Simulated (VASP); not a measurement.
# Neighbours in YNi₂Si₂, shell by shell

YNi₂Si₂ (space group I4/mmm, No. 139), a = 3.923 Å and c = 9.462 Å. The picture shows the structure after relaxing cell and atoms with PBEsol in VASP.

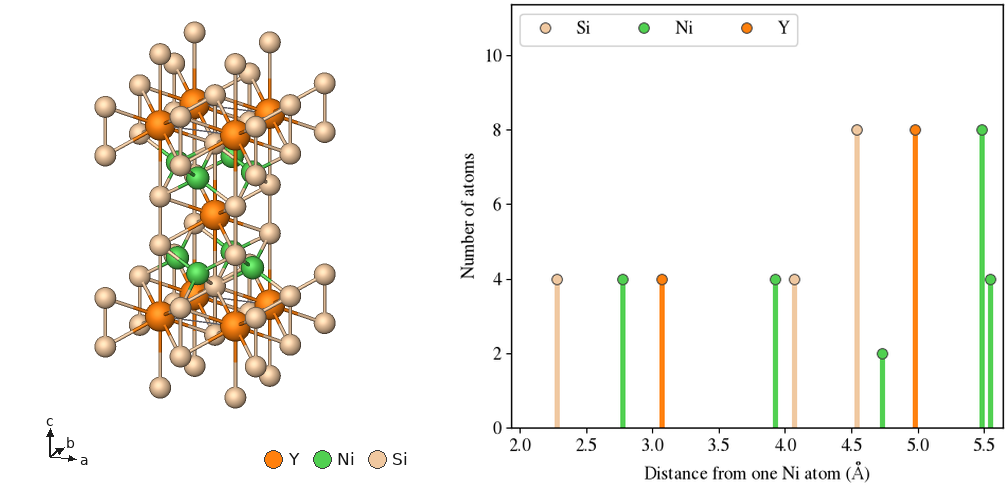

Counting outward from one Ni, the atoms come in shells: 4 Si at 2.28 Å, 4 Ni at 2.77 Å, 4 Y at 3.07 Å and 4 Ni at 3.92 Å. These are the distances at which a pair distribution function of the crystal peaks. The nearest other Ni atoms lie 2.77 Å away, 1.22 times as far as the first shell.

| distance (Å) | element | atoms |
| --- | --- | --- |
| 2.280 | Si | 4 |
| 2.774 | Ni | 4 |
| 3.073 | Y | 4 |
| 3.923 | Ni | 4 |
| 4.073 | Si | 4 |
| 4.537 | Si | 8 |
| 4.731 | Ni | 2 |
| 4.983 | Y | 8 |
| 5.484 | Ni | 8 |
| 5.548 | Ni | 4 |

Measured cost: 14 min on 8 MPI ranks of AMD EPYC 7R43 (Zen 3), shared host (VASP, cell relaxation, PBEsol, spin-polarised, YSi2Ni2, 5 atoms, k-mesh 8×8×8, cutoff 600 eV).
